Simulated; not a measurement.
# HPtBr3: from a guess to a relaxed structure

Method: DFT PBE, scalar-relativistic, plane waves, PAW.

## (1) The starting structure

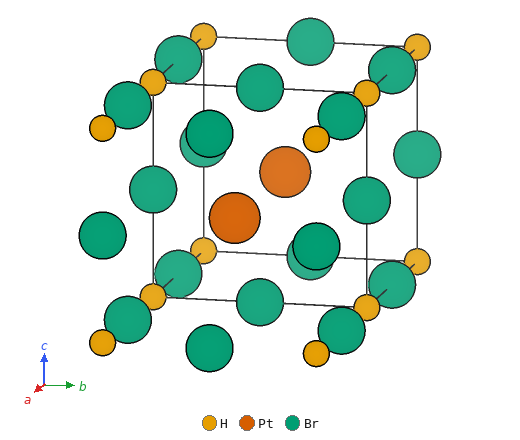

The starting structure, seen slightly off an axis (hydrogen amber, platinum orange, bromine teal). 2×1×1 cells are drawn. Atoms on the faces are drawn again on the opposite ones.

As a file:

```cif
data_structure
_symmetry_space_group_name_H-M 'Pm-3m'
_symmetry_Int_Tables_number 221
_cell_length_a 4.8311
_cell_length_b 4.8311
_cell_length_c 4.8311
_cell_angle_alpha 90.000
_cell_angle_beta 90.000
_cell_angle_gamma 90.000
_cell_volume 112.76
loop_
_atom_site_label
_atom_site_type_symbol
_atom_site_symmetry_multiplicity
_atom_site_Wyckoff_symbol
_atom_site_fract_x
_atom_site_fract_y
_atom_site_fract_z
_atom_site_occupancy
H1 H 1 a 0.00000 0.00000 0.00000 1
Pt1 Pt 1 b 0.50000 0.50000 0.50000 1
Br1 Br 3 d 0.50000 0.00000 0.00000 1
```

A structure generator made this guess: species swapped into a database cell of EuHfO3 (Pm-3m, No. 221), with Pt on the Eu sites, H on the Hf sites and Br on the O sites. Lengths come from tabulated atomic sizes and are only a guess.

## (2) A first look at the guess

Contents of input.yaml:

```yaml
crystal:
  lattice:
    - [4.83114718, 0.0, 0.0]
    - [0.0, 4.83114718, 0.0]
    - [0.0, 0.0, 4.83114718]
  atoms:
    - { symbol: H, position: [0.0, 0.0, 0.0] }
    - { symbol: Pt, position: [0.5, 0.5, 0.5] }
    - { symbol: Br, position: [0.5, 0.0, 0.0] }
    - { symbol: Br, position: [0.0, 0.5, 0.0] }
    - { symbol: Br, position: [0.0, 0.0, 0.5] }
basis:
  ecutwfc: 420
kpoints:
  mp_grid: { grid: [4, 4, 4] }
hamiltonian:
  xc: pbe
scf:
  occupations: { method: gaussian, width: 0.1 }
  lower_state_search: "off"
output:
  forces: true
  stress: true
  eigenvalues: true
```

Started as:

```
$ dft run input.yaml --threads 1 --pin off --max-ram 2048MiB --backend cpu --events-out ev --progress --plain --runs-dir out
```

Q: Estimate wall time and peak memory on 1 thread of Intel Xeon Platinum 8259CL at 2.50GHz (Skylake/Cascade Lake), shared host.

About 3.9 s, with a peak of 0.43 GiB.
